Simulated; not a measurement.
# Valence band of HfB₂ at several photon energies

HfB₂ in the hexagonal space group P6/mmm; a = 3.140 Å and c = 3.480 Å. Calculated with the PBEsol functional (a plane-wave cutoff of 420 eV and 12 × 12 × 10 k-points); the density of states was taken on 24 × 24 × 18 k-points. Each shell's density of states is weighted with its atomic cross section and its angular factor (unpolarised light, analyser at 90°) and broadened (Gaussian of 0.35 eV, Lorentzian of 0.1 eV growing by 0.05 eV per eV of depth).

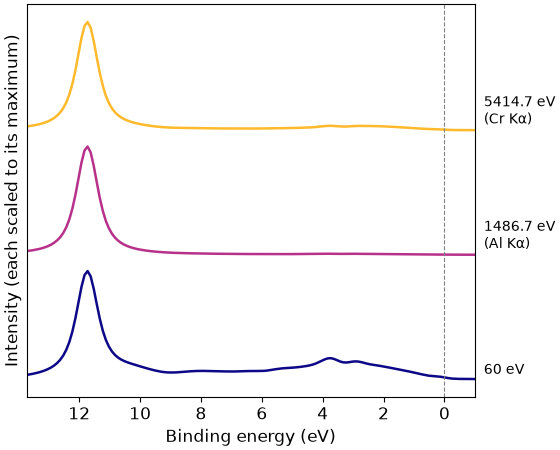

Shares of the plotted intensity:

```
    photon energy  Hf 4f (%)  Hf 5d (%)  B 2p (%)  B 2s (%)
            60 eV         50         24        15        10
1486.7 eV (Al Kα)         97          3         0         0
5414.7 eV (Cr Kα)         84         14         0         0
```

The strongest peak in the plot stays near 11.7 eV at every photon energy. Hf 4f gives 50 % of the plotted intensity at 60 eV and 84 % at 5414.7 eV. The share of Hf 5d dips to 3 % at 1486.7 eV.

Measured spectra hold satellites and a background too, and their peaks are shifted by self-energy effects. PBEsol puts filled localised shells such as Hf 4f too close to the Fermi level. Spin–orbit coupling is left out; it splits the Hf 4f level in two, over 1 eV apart. PBEsol also puts this level too high.

Cost of the run (SCF, bands and DOS, PBEsol, HfB2, 3 atoms, k-mesh 12×12×10, cutoff 420 eV, dense mesh 24×24×18): 5.3 s of wall time on 2 threads of Intel Xeon 6975P-C (Granite Rapids), shared host.
